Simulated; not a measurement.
# I on the N site in Li₉S₃N: how the atoms around it move

I on the N site in Li₉S₃N, a crystal with space group Pm3̄m: neutral, in a supercell of 104 atoms. The atoms were relaxed with PBEsol.

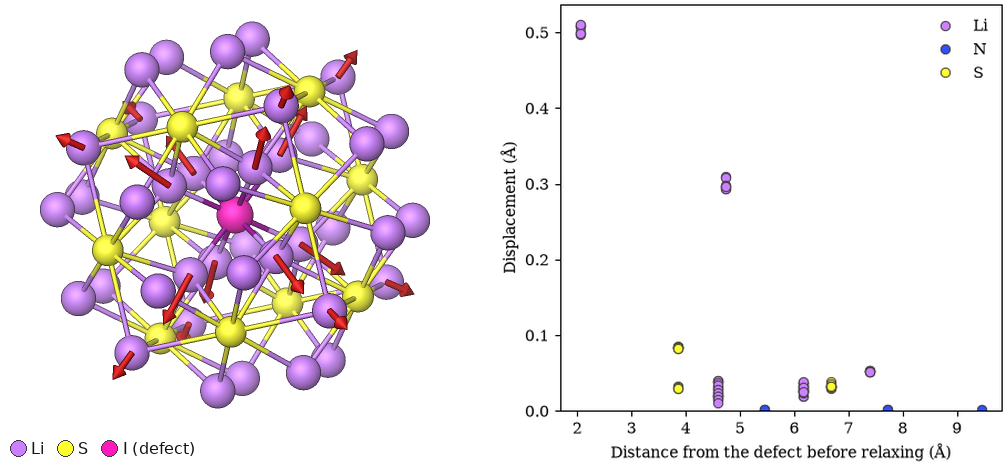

Left: the surroundings of the defect before relaxing, with arrows 3 times as long as the displacements. Right: how far each other atom moves.

The nearest neighbours of the I atom are eight Li. Their distance from it grows from 2.05 to 2.55 Å on average. The largest displacement of another atom is 0.51 Å; beyond 5.5 Å, half the shortest distance between a defect and its periodic image, no atom moves by more than 0.06 Å.

Run time: 2.1 min on 4 threads of Intel Xeon Platinum 8223CL at 3.00GHz (Skylake/Cascade Lake), shared host (relaxation of atoms, PBEsol, Li72S24IN7, 104 atoms, k-mesh 1×1×1, cutoff 420 eV).
